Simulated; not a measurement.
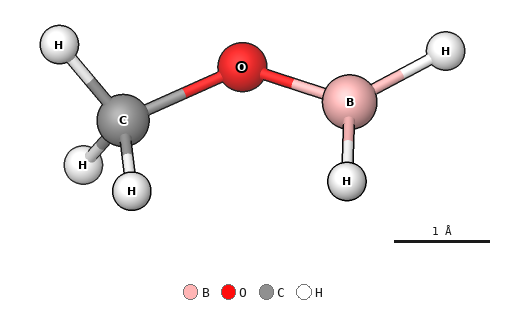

*The structure as given in the input (ball-and-stick view, seen at a tilt).*

Bond lengths as drawn: B–H 1.20 Å, B–O 1.34 Å, C–H 1.09 Å and C–O 1.41 Å.

Run report: CH₅BO, single-point calculation

- system: CH₅BO
- method: RKS PBE-QIDH (frozen core)/def2-TZVPP

The geometry comes from this level: PBE0-D4/def2-TZVP.

Input
```yaml
crystal:
  periodic: [false, false, false]
  atoms:
    - {symbol: B, position_ang: [-1.109940, -0.027830, 0.106423]}
    - {symbol: O, position_ang: [-0.202049, -0.361301, 1.032066]}
    - {symbol: C, position_ang: [0.623868, -1.501149, 0.903475]}
    - {symbol: H, position_ang: [-1.757525, 0.956757, 0.313384]}
    - {symbol: H, position_ang: [-1.247259, -0.705574, -0.878799]}
    - {symbol: H, position_ang: [0.450335, -2.160458, 1.756098]}
    - {symbol: H, position_ang: [0.414353, -2.040143, -0.024755]}
    - {symbol: H, position_ang: [1.668111, -1.183006, 0.913662]}
basis:
  gaussian: {orbitals: def2-TZVPP}
hamiltonian: {xc: {name: PBE-QIDH}}
```

Run on 8 threads of Intel Xeon, 31 GiB of memory available, shared host.

Launched with:
```bash
dft run in.yaml --threads 8 --pin off --events-out ev --progress --plain --max-ram 19148MiB
```

Log
```
Functional definition: PBE-QIDH
  name "PBE-QIDH"
  cite "Brémond, Sancho-García, Pérez-Jiménez & Adamo, J. Chem. Phys. 141, 031101 (2014) doi:10.1063/1.4890314"
  cite "Perdew, Burke & Ernzerhof, Phys. Rev. Lett. 77, 3865 (1996) doi:10.1103/PhysRevLett.77.3865"
  parameter a = 3^(-1/3)
  parameter c = 1/3
  exchange = (1 - a)*pbe_x + a*exact_x
  correlation = (1 - c)*pbe_c + c*(mp2_os + mp2_ss)
966 factors; integrals over basis functions are off by at most 1.1e-3 eV
mean field evaluation 1: about -3831.3521 eV, gradient 3.3e1 eV
mean field evaluation 2: about -3831.3538 eV, gradient 3.3e1 eV
mean field evaluation 4: about -3833.4213 eV, gradient 3.9e0 eV
mean field evaluation 8: about -3833.4493 eV, gradient 3.1e-2 eV
mean field evaluation 16: about -3833.4493 eV, gradient 2.0e-6 eV
mean field -3833.44932248 eV, -140.8766641959 hartree, gradient 2.0e-6 eV, S^2 0.000000; 0 other end points of the search recorded, 0 dependent functions left out
3 core orbitals not correlated: weight in the atoms' cores, before any rotation towards them, 1.000 or more for the frozen orbitals, at most 0.000 for the correlated occupied ones
reference -3833.44933425 eV, -140.8766646282 hartree; 9, 9 occupied and 151, 151 virtual orbitals, 966 factors
second order -15.84550123 eV of doubles, -0.00000000 eV of singles
Total energy: -3838.73116799 eV, -141.0707684382 hartree
```

Results in brief

| quantity | value |
| --- | --- |
| outcome | converged |
| total energy | −3838.7312 eV |
| mean-field energy | −3833.4493 eV |
| SCF solution under orbital rotations | stable |
| wall time | 0.65 s (CPU time 3.7 s) |
| peak memory | 0.48 GiB |
